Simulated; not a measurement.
# AsH (triplet): from Hartree-Fock to the top rungs at distance As1–H2 = 3.439 Å, cc-pVTZ

How much of the correlation energy of AsH (triplet) does each wave-function method recover here?

Method: cc-pVTZ, core rule «outside noble gas», up to 14 orbitals frozen; program: unnamed code, Gaussian basis.

Plan: UHF; CCSD(T) on ROHF; CCSD(T) on UHF; BCCD(T) on ROHF; CISD as a restricted active space (open shells left free, so some higher excitations enter); CCSDT(Q) on ROHF; CCSDT(Q) on UHF; CCSDTQ on ROHF; CASSCF and MRCISD+Q, 4 electrons in 4 orbitals; CASSCF and NEVPT2, 4 electrons in 4 orbitals; CASSCF and MRCISD+Q, 6 electrons in 5 orbitals; CASSCF and NEVPT2, 6 electrons in 5 orbitals; Full CI.

2 further runs of the same task are left out: 1 for a known fault of the program, 1 that didn't finish. Runs told in other sessions of the task aren't counted.

## 1. The system

The geometry derives from a PBE0/def2-TZVP stationary point (not a proven minimum). One bond is set to the value named and the two fragments are kept rigid. No spin-orbit coupling is included. The filled d shell of As may be among the frozen orbitals whatever the setting's name suggests.

2 atoms, charge 0, spin multiplicity 3.

Atoms are counted from 1 here; the program's logs count them from 0.

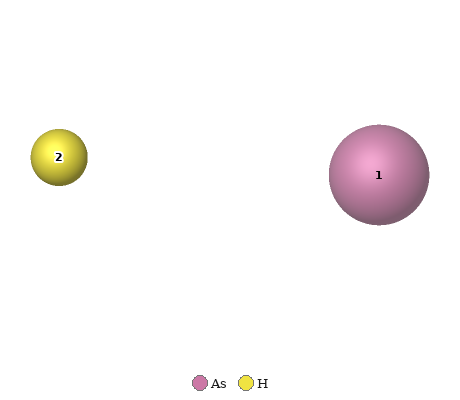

The structure; arsenic pink, hydrogen yellow; atoms are numbered from 1 in the order of the file.

In the tables R marks a restricted open-shell determinant and U an unrestricted one; 'pair' is the active space of 4 electrons in 4 orbitals; 'valence' is the active space of 6 electrons in 5 orbitals; energies count from the table's Hartree-Fock row.

## 2. UHF

in.yaml

```yaml
crystal:
  periodic: [false, false, false]
  atoms:
    - {symbol: As, position_ang: [0.000000, 0.000000, 0.000000]}
    - {symbol: H, position_ang: [0.000000, 0.000000, 3.439000]}
basis:
  gaussian: {orbitals: cc-pVTZ}
magnetization: {spin_polarized: true, initial_magnetization: 2}
hamiltonian: {xc: hf}
output: {orbitals: {seedname: orbitals}}
```

Run with:

```bash
dft run in.yaml --threads 1 --pin off --events-out ev --progress --plain --max-ram 4096MiB --backend cpu
```

Output:

```text
Functional definition: HF
  name "HF"
  cite "Fock, Z. Phys. 61, 126 (1930) doi:10.1007/BF01340294"
  parent pbe
  exchange = exact_x
  correlation = 0
351 factors; integrals over basis functions are off by at most 1.4e-3 eV
mean field evaluation 1: about -60806.0997 eV, gradient 8.1e0 eV
mean field evaluation 2: about -60806.0977 eV, gradient 8.0e0 eV
mean field evaluation 4: about -60807.6960 eV, gradient 4.3e0 eV
mean field evaluation 8: about -60808.1813 eV, gradient 4.9e0 eV
mean field evaluation 16: about -60810.3001 eV, gradient 3.0e-5 eV
mean field evaluation 32: about -60809.0223 eV, gradient 6.2e0 eV
mean field evaluation 64: about -60806.8989 eV, gradient 7.1e0 eV
mean field -60810.30011070 eV, -2234.7373103662 hartree, gradient 3.0e-5 eV, S^2 2.983357; 6 other end points of the search recorded, 0 dependent functions left out
reference -60810.30011070 eV, -2234.7373103662 hartree; 18, 16 occupied and 39, 41 virtual orbitals, 351 factors
Total energy: -60810.30011070 eV, -2234.7373103662 hartree
```

Wall time 1 s (1 thread of AMD EPYC 7R13, shared host).

From the report: ⟨S²⟩ of the determinant 2.983 (pure triplet: 2.00). The determinant of HF (⟨S²⟩ 2.98) is far from a pure spin state, so its energy mixes those of several spin states; that is harmless only where they are near-degenerate.

## 3. CCSD(T) on ROHF

in.yaml

```yaml
crystal:
  periodic: [false, false, false]
  atoms:
    - {symbol: As, position_ang: [0.000000, 0.000000, 0.000000]}
    - {symbol: H, position_ang: [0.000000, 0.000000, 3.439000]}
basis:
  gaussian: {orbitals: cc-pVTZ}
magnetization: {spin_polarized: false, initial_magnetization: 2}
correlation: {method: ccsd_t, electrons: outside_noble_gas}
output: {forces: true}
```

Same command.

Output, shortened:

```text
Functional definition: HF
  name "HF"
  cite "Fock, Z. Phys. 61, 126 (1930) doi:10.1007/BF01340294"
  parent pbe
[...]
351 factors; integrals over basis functions are off by at most 1.4e-3 eV
[...]
mean field -60807.91180971 eV, -2234.6495419240 hartree, gradient 2.8e-6 eV, S^2 2.000000; 18 other end points of the search recorded, 0 dependent functions left out
[...]
determinant -60807.91180971 eV, -2234.6495419240 hartree, with singles and doubles -60810.91904807 eV, -2234.7600558954 hartree
determinant -60807.87507636 eV, -2234.6481919980 hartree, with singles and doubles -60810.85128611 eV, -2234.7575656893 hartree
determinant -60807.85125033 eV, -2234.6473164077 hartree, with singles and doubles -60810.80962041 eV, -2234.7560345027 hartree
determinant -60806.86438379 eV, -2234.6110497311 hartree, with singles and doubles -60811.75504203 eV, -2234.7907781064 hartree
[...]
unrestricted determinant -60810.30011070 eV, -2234.7373103662 hartree, S^2 2.9834
14 core orbitals not correlated: weight in the atoms' cores, before any rotation towards them, 1.000 or more for the frozen orbitals, at most 0.000 for the correlated occupied ones
reference -60806.86438379 eV, -2234.6110497311 hartree; 4, 2 occupied and 39, 41 virtual orbitals, 351 factors
second order -3.47461946 eV of doubles, -0.09553184 eV of singles
cycle   1  -5.72443630 eV  change    9.0e-7 eV  update   1.9e-6
[...]
cycle   6  -5.72443352 eV  change    1.7e-7 eV  update   1.5e-7
perturbative correction -0.16011899 eV, -0.0058842643 hartree
WARN: these amplitudes may be one of several solutions (largest doubles amplitude 0.13, level shift 4.56 eV)
[...]
Total energy: -60812.74893629 eV, -2234.8273030471 hartree
Atom 0 at     0.000000     0.000000     0.000000 Å, force    -0.000000     0.000000     0.050479 eV/Å
Atom 1 at     0.000000     0.000000     3.439000 Å, force     0.000000    -0.000000    -0.050479 eV/Å
Dipole moment:     0.000000    -0.000000    -0.007515 e Å
```

Run time: 10 s. Hardware: 1 thread of AMD EPYC 7R13, shared host.

From the report: correlation -5.8846 eV; T1 0.336; largest double amplitude 0.13. The report flags that the cluster equations may have other roots.

## 4. CCSD(T) on UHF

in.yaml: that of step 3 with these lines changed.

```diff
@@ -7,3 +7,3 @@
   gaussian: {orbitals: cc-pVTZ}
-magnetization: {spin_polarized: false, initial_magnetization: 2}
+magnetization: {spin_polarized: true, initial_magnetization: 2}
 correlation: {method: ccsd_t, electrons: outside_noble_gas}
```

Same command.

Output, shortened:

```text
Functional definition: HF
  name "HF"
  cite "Fock, Z. Phys. 61, 126 (1930) doi:10.1007/BF01340294"
  parent pbe
[...]
351 factors; integrals over basis functions are off by at most 1.4e-3 eV
[...]
mean field -60810.30011070 eV, -2234.7373103662 hartree, gradient 1.2e-6 eV, S^2 2.983357; 13 other end points of the search recorded, 0 dependent functions left out
determinant -60810.30011070 eV, -2234.7373103662 hartree, with singles and doubles -60812.65089416 eV, -2234.8237000653 hartree
determinant -60809.51538093 eV, -2234.7084720791 hartree, with singles and doubles -60811.95979864 eV, -2234.7983027733 hartree
determinant -60809.43841459 eV, -2234.7056436184 hartree, with singles and doubles -60811.88349044 eV, -2234.7954984984 hartree
determinant -60808.02235920 eV, -2234.6536045426 hartree, with singles and doubles -60810.92156103 eV, -2234.7601482447 hartree
[...]
determinant -60806.97913602 eV, -2234.6152667979 hartree, with singles and doubles -60811.65005701 eV, -2234.7869199782 hartree
14 core orbitals not correlated: weight in the atoms' cores, before any rotation towards them, 1.000 or more for the frozen orbitals, at most 0.000 for the correlated occupied ones
reference -60810.30011070 eV, -2234.7373103662 hartree; 4, 2 occupied and 39, 41 virtual orbitals, 351 factors
second order -1.95858428 eV of doubles, -0.00000000 eV of singles
cycle   1  -2.34768841 eV  change   -1.8e-1 eV  update   1.2e-2
[...]
cycle  15  -2.35616132 eV  change   -9.9e-7 eV  update   2.1e-6
perturbative correction -0.07942698 eV, -0.0029188875 hartree
[...]
Total energy: -60812.73569899 eV, -2234.8268165853 hartree
Atom 0 at     0.000000     0.000000     0.000000 Å, force    -0.000000     0.000000     0.095182 eV/Å
Atom 1 at     0.000000     0.000000     3.439000 Å, force     0.000000    -0.000000    -0.095182 eV/Å
Dipole moment:    -0.000000     0.000000    -0.018247 e Å
```

Wall time 7 s (1 thread of AMD EPYC 7R13, shared host).

From the report: ⟨S²⟩ of the determinant 2.983 (pure triplet: 2.00); correlation -2.4356 eV; T1 0.006; largest double amplitude 0.05. The determinant of CCSD(T) (⟨S²⟩ 2.98) is far from a pure spin state, so its energy mixes those of several spin states; high orders of coupled cluster remove much of that, low ones don't.

## 5. BCCD(T) on ROHF

in.yaml

```yaml
crystal:
  periodic: [false, false, false]
  atoms:
    - {symbol: As, position_ang: [0.000000, 0.000000, 0.000000]}
    - {symbol: H, position_ang: [0.000000, 0.000000, 3.439000]}
basis:
  gaussian: {orbitals: cc-pVTZ}
magnetization: {spin_polarized: false, initial_magnetization: 2}
correlation: {method: bccd_t, electrons: outside_noble_gas}
```

Same command.

Output, shortened:

```text
Functional definition: HF
  name "HF"
  cite "Fock, Z. Phys. 61, 126 (1930) doi:10.1007/BF01340294"
  parent pbe
[...]
351 factors; integrals over basis functions are off by at most 1.4e-3 eV
[...]
mean field -60807.91180971 eV, -2234.6495419240 hartree, gradient 2.8e-6 eV, S^2 2.000000; 18 other end points of the search recorded, 0 dependent functions left out
[...]
determinant -60807.91180971 eV, -2234.6495419240 hartree, with singles and doubles -60810.91904807 eV, -2234.7600558954 hartree
determinant -60807.87507636 eV, -2234.6481919980 hartree, with singles and doubles -60810.85128611 eV, -2234.7575656893 hartree
determinant -60807.85125033 eV, -2234.6473164077 hartree, with singles and doubles -60810.80962041 eV, -2234.7560345027 hartree
determinant -60806.86438379 eV, -2234.6110497311 hartree, with singles and doubles -60811.75504203 eV, -2234.7907781064 hartree
[...]
determinant -60806.17301101 eV, -2234.5856422502 hartree, with singles and doubles -60811.69140246 eV, -2234.7884393954 hartree
determinant -60806.17301101 eV, -2234.5856422502 hartree, with singles and doubles -60812.59218598 eV, -2234.8215425794 hartree
unrestricted determinant -60810.30011070 eV, -2234.7373103662 hartree, S^2 2.9834
14 core orbitals not correlated: weight in the atoms' cores, before any rotation towards them, 1.000 or more for the frozen orbitals, at most 0.000 for the correlated occupied ones
reference -60806.86438379 eV, -2234.6110497311 hartree; 4, 2 occupied and 39, 41 virtual orbitals, 351 factors
second order -3.47461946 eV of doubles, -0.09553184 eV of singles
cycle   1  -5.97828495 eV  change   -2.5e-1 eV  update   1.0e-1
[...]
cycle  21  -5.77205592 eV  change    4.5e-6 eV  update   6.3e-7
perturbative correction -0.08002708 eV, -0.0029409408 hartree
WARN: these amplitudes may be one of several solutions (largest doubles amplitude 0.05, level shift 4.56 eV)
Total energy: -60812.71646678 eV, -2234.8261098144 hartree
```

It took 10 s on 1 thread of AMD EPYC 7R13, shared host.

From the report: correlation -5.8521 eV; largest double amplitude 0.05. The report flags that the cluster equations may have other roots.

## 6. CISD as a restricted active space (open shells left free, so some higher excitations enter)

in.yaml: that of step 5 with these lines changed.

```diff
@@ -8,2 +8,2 @@
 magnetization: {spin_polarized: false, initial_magnetization: 2}
-correlation: {method: bccd_t, electrons: outside_noble_gas}
+correlation: {active_space: {ras: {orbitals: [2, 2, 39], electrons: 6, max_holes: 2, max_particles: 2}, fixed_orbitals: true}}
```

Launched as before.

Output, shortened:

```text
Functional definition: HF
  name "HF"
  cite "Fock, Z. Phys. 61, 126 (1930) doi:10.1007/BF01340294"
  parent pbe
[...]
351 factors; integrals over basis functions are off by at most 1.4e-3 eV
[...]
mean field -60807.91180971 eV, -2234.6495419240 hartree, gradient 2.8e-6 eV, S^2 2.000000; 18 other end points of the search recorded, 0 dependent functions left out
reference -60807.91180971 eV, -2234.6495419240 hartree; 18, 16 occupied and 39, 41 virtual orbitals, 351 factors
state -60811.59758877 eV, -2234.7849918060 hartree
Total energy: -60811.59758877 eV, -2234.7849918060 hartree
```

Wall time 4 s (1 thread of AMD EPYC 7R13, shared host).

From the report: 15,508 determinants.

## 7. CCSDT(Q) on ROHF

in.yaml: that of step 6 with these lines changed.

```diff
@@ -8,2 +8,2 @@
 magnetization: {spin_polarized: false, initial_magnetization: 2}
-correlation: {active_space: {ras: {orbitals: [2, 2, 39], electrons: 6, max_holes: 2, max_particles: 2}, fixed_orbitals: true}}
+correlation: {method: ccsdt_q, electrons: outside_noble_gas}
```

Launched as before.

Output, shortened:

```text
Functional definition: HF
  name "HF"
  cite "Fock, Z. Phys. 61, 126 (1930) doi:10.1007/BF01340294"
  parent pbe
[...]
529 factors; integrals over basis functions are off by at most 1.4e-7 eV
[...]
mean field -60807.91182488 eV, -2234.6495424814 hartree, gradient 3.4e-6 eV, S^2 2.000000; 18 other end points of the search recorded, 0 dependent functions left out
[...]
determinant -60807.91182488 eV, -2234.6495424814 hartree, with singles and doubles -60810.91908152 eV, -2234.7600571244 hartree
determinant -60807.87509694 eV, -2234.6481927543 hartree, with singles and doubles -60810.85128735 eV, -2234.7575657347 hartree
determinant -60807.85127347 eV, -2234.6473172582 hartree, with singles and doubles -60810.80965820 eV, -2234.7560358917 hartree
determinant -60806.86437377 eV, -2234.6110493629 hartree, with singles and doubles -60811.75506367 eV, -2234.7907789018 hartree
[...]
determinant -60806.17300438 eV, -2234.5856420067 hartree, with singles and doubles -60811.69140595 eV, -2234.7884395239 hartree
determinant -60806.17300438 eV, -2234.5856420067 hartree, with singles and doubles -60812.59220688 eV, -2234.8215433473 hartree
unrestricted determinant -60810.30011408 eV, -2234.7373104905 hartree, S^2 2.9834
14 core orbitals not correlated: weight in the atoms' cores, before any rotation towards them, 1.000 or more for the frozen orbitals, at most 0.000 for the correlated occupied ones
reference -60806.86437377 eV, -2234.6110493629 hartree; 4, 2 occupied and 39, 41 virtual orbitals, 529 factors
second order -3.47468712 eV of doubles, -0.09553231 eV of singles
cycle   1  -5.72446272 eV  change    5.8e-6 eV  update   3.7e-2
[...]
cycle  30  -5.86620832 eV  change    7.2e-8 eV  update   7.1e-8
perturbative correction -0.03216360 eV, -0.0011819905 hartree
WARN: these amplitudes may be one of several solutions (largest doubles amplitude 0.50, level shift 4.56 eV)
Total energy: -60812.76274569 eV, -2234.8278105329 hartree
```

It took 39 s on 1 thread of AMD EPYC 7R13, shared host; peak memory 0.33 GiB.

From the report: correlation -5.8984 eV; T1 0.225; largest double amplitude 0.50. The report flags that the cluster equations may have other roots.

## 8. CCSDT(Q) on UHF

in.yaml: that of step 7 with these lines changed.

```diff
@@ -7,3 +7,3 @@
   gaussian: {orbitals: cc-pVTZ}
-magnetization: {spin_polarized: false, initial_magnetization: 2}
+magnetization: {spin_polarized: true, initial_magnetization: 2}
 correlation: {method: ccsdt_q, electrons: outside_noble_gas}
```

Launched as before.

Output, shortened:

```text
Functional definition: HF
  name "HF"
  cite "Fock, Z. Phys. 61, 126 (1930) doi:10.1007/BF01340294"
  parent pbe
[...]
529 factors; integrals over basis functions are off by at most 1.4e-7 eV
[...]
mean field -60810.30011408 eV, -2234.7373104905 hartree, gradient 1.9e-6 eV, S^2 2.983357; 11 other end points of the search recorded, 0 dependent functions left out
determinant -60810.30011408 eV, -2234.7373104905 hartree, with singles and doubles -60812.65089879 eV, -2234.8237002352 hartree
determinant -60809.51539310 eV, -2234.7084725263 hartree, with singles and doubles -60811.95983630 eV, -2234.7983041573 hartree
determinant -60809.43844080 eV, -2234.7056445815 hartree, with singles and doubles -60811.88366751 eV, -2234.7955050056 hartree
determinant -60808.02237386 eV, -2234.6536050814 hartree, with singles and doubles -60810.92161848 eV, -2234.7601503561 hartree
determinant -60807.99135753 eV, -2234.6524652525 hartree, with singles and doubles -60810.91102629 eV, -2234.7597611001 hartree
determinant -60807.96275486 eV, -2234.6514141235 hartree, with singles and doubles -60810.86432381 eV, -2234.7580448156 hartree
determinant -60806.97912696 eV, -2234.6152664650 hartree, with singles and doubles -60811.65008353 eV, -2234.7869209527 hartree
14 core orbitals not correlated: weight in the atoms' cores, before any rotation towards them, 1.000 or more for the frozen orbitals, at most 0.000 for the correlated occupied ones
reference -60810.30011408 eV, -2234.7373104905 hartree; 4, 2 occupied and 39, 41 virtual orbitals, 529 factors
second order -1.95859399 eV of doubles, -0.00000000 eV of singles
cycle   1  -2.27127964 eV  change   -3.1e-1 eV  update   4.5e-2
[...]
cycle  33  -2.46099066 eV  change    1.8e-7 eV  update   2.9e-7
perturbative correction -0.00490503 eV, -0.0001802566 hartree
Total energy: -60812.76600976 eV, -2234.8279304855 hartree
```

Run time: 19 s. Hardware: 1 thread of AMD EPYC 7R13, shared host; peak memory 0.27 GiB.

From the report: ⟨S²⟩ of the determinant 2.983 (pure triplet: 2.00); correlation -2.4659 eV; T1 0.015; largest double amplitude 0.17. The determinant of CCSDT(Q) (⟨S²⟩ 2.98) is far from a pure spin state, so its energy mixes those of several spin states; high orders of coupled cluster remove much of that, low ones don't.

## 9. CCSDTQ on ROHF

in.yaml

```yaml
crystal:
  periodic: [false, false, false]
  atoms:
    - {symbol: As, position_ang: [0.000000, 0.000000, 0.000000]}
    - {symbol: H, position_ang: [0.000000, 0.000000, 3.439000]}
basis:
  gaussian: {orbitals: cc-pVTZ}
magnetization: {spin_polarized: false, initial_magnetization: 2}
correlation: {method: ccsdtq, electrons: outside_noble_gas}
```

Run with:

```bash
dft run in.yaml --threads 2 --pin off --events-out ev --progress --plain --max-ram 24576MiB --backend cuda --devices 0, --max-vram 18GiB
```

Output, shortened:

```text
Functional definition: HF
  name "HF"
  cite "Fock, Z. Phys. 61, 126 (1930) doi:10.1007/BF01340294"
  parent pbe
[...]
529 factors; integrals over basis functions are off by at most 1.4e-7 eV
[...]
mean field -60807.91182488 eV, -2234.6495424814 hartree, gradient 3.4e-6 eV, S^2 2.000000; 18 other end points of the search recorded, 0 dependent functions left out
[...]
determinant -60807.91182488 eV, -2234.6495424814 hartree, with singles and doubles -60810.91907789 eV, -2234.7600569910 hartree
determinant -60807.87509694 eV, -2234.6481927543 hartree, with singles and doubles -60810.85128550 eV, -2234.7575656667 hartree
determinant -60807.85127347 eV, -2234.6473172582 hartree, with singles and doubles -60810.80965503 eV, -2234.7560357753 hartree
determinant -60806.86437377 eV, -2234.6110493629 hartree, with singles and doubles -60811.75506321 eV, -2234.7907788851 hartree
[...]
determinant -60806.86437377 eV, -2234.6110493629 hartree, with singles and doubles -60812.58883562 eV, -2234.8214194557 hartree
determinant -60806.17300438 eV, -2234.5856420067 hartree, with singles and doubles -60811.69140810 eV, -2234.7884396029 hartree
determinant -60806.17300438 eV, -2234.5856420067 hartree, with singles and doubles -60812.59220036 eV, -2234.8215431076 hartree
unrestricted determinant -60810.30011408 eV, -2234.7373104905 hartree, S^2 2.9834
14 core orbitals not correlated: weight in the atoms' cores, before any rotation towards them, 1.000 or more for the frozen orbitals, at most 0.000 for the correlated occupied ones
reference -60806.86437377 eV, -2234.6110493629 hartree; 4, 2 occupied and 39, 41 virtual orbitals, 529 factors
second order -3.47468712 eV of doubles, -0.09553231 eV of singles
cycle   1  -5.72445835 eV  change    3.5e-6 eV  update   3.7e-2
[...]
cycle  33  -5.89049669 eV  change    1.2e-7 eV  update   2.9e-7
WARN: these amplitudes may be one of several solutions (largest doubles amplitude 0.60, level shift 4.56 eV)
Total energy: -60812.75487045 eV, -2234.8275211235 hartree
```

Wall time 31 s (1 × H100 (card shared with other runs) with 2 threads of AMD EPYC 7R13, shared host); peak host memory 0.89 GiB.

From the report: correlation -5.8905 eV; T1 0.187; largest double amplitude 0.60. The report flags that the cluster equations may have other roots.

## 10. CASSCF and MRCISD+Q, 4 electrons in 4 orbitals

in.yaml: that of step 9 with these lines changed.

```diff
@@ -8,2 +8,2 @@
 magnetization: {spin_polarized: false, initial_magnetization: 2}
-correlation: {method: ccsdtq, electrons: outside_noble_gas}
+correlation: {method: fic_mrcisd_q, electrons: outside_noble_gas, active_space: {window: {electrons: 4, orbitals: 4}}}
```

Run with:

```bash
dft run in.yaml --threads 1 --pin off --events-out ev --progress --plain --max-ram 4096MiB --backend cpu
```

Output, shortened:

```text
Functional definition: HF
  name "HF"
  cite "Fock, Z. Phys. 61, 126 (1930) doi:10.1007/BF01340294"
  parent pbe
[...]
351 factors; integrals over basis functions are off by at most 1.4e-3 eV
[...]
mean field -60807.91180971 eV, -2234.6495419240 hartree, gradient 2.8e-6 eV, S^2 2.000000; 18 other end points of the search recorded, 0 dependent functions left out
reference -60807.91180971 eV, -2234.6495419240 hartree; 18, 16 occupied and 39, 41 virtual orbitals, 351 factors
state -60810.29247583 eV, -2234.7370297903 hartree
contracted CI cycle   1: correlation 0.00000000 eV, 0.0000000000 hartree, residual 1.11e1 eV
contracted CI cycle   2: correlation -2.30340500 eV, -0.0846485724 hartree, residual 1.12e0 eV
contracted CI cycle   3: correlation -2.32819902 eV, -0.0855597358 hartree, residual 2.16e-1 eV
contracted CI cycle   4: correlation -2.32916313 eV, -0.0855951664 hartree, residual 5.82e-2 eV
contracted CI cycle   5: correlation -2.32922323 eV, -0.0855973751 hartree, residual 1.69e-2 eV
contracted CI cycle   6: correlation -2.32922756 eV, -0.0855975342 hartree, residual 4.03e-3 eV
contracted CI cycle   7: correlation -2.32922785 eV, -0.0855975447 hartree, residual 1.40e-3 eV
contracted CI cycle   8: correlation -2.32922789 eV, -0.0855975463 hartree, residual 5.32e-4 eV
state -60810.29247583 eV, -2234.7370297903 hartree; corrected -60812.75023724 eV, -2234.8273508561 hartree
Total energy: -60812.75023724 eV, -2234.8273508561 hartree
```

Wall time 3.8 s (1 thread of AMD EPYC 7R13, shared host).

From the report: 10 determinants; active occupations 1.19, 1.00, 1.00, 0.81.

(Continued in part 2 of 2.)
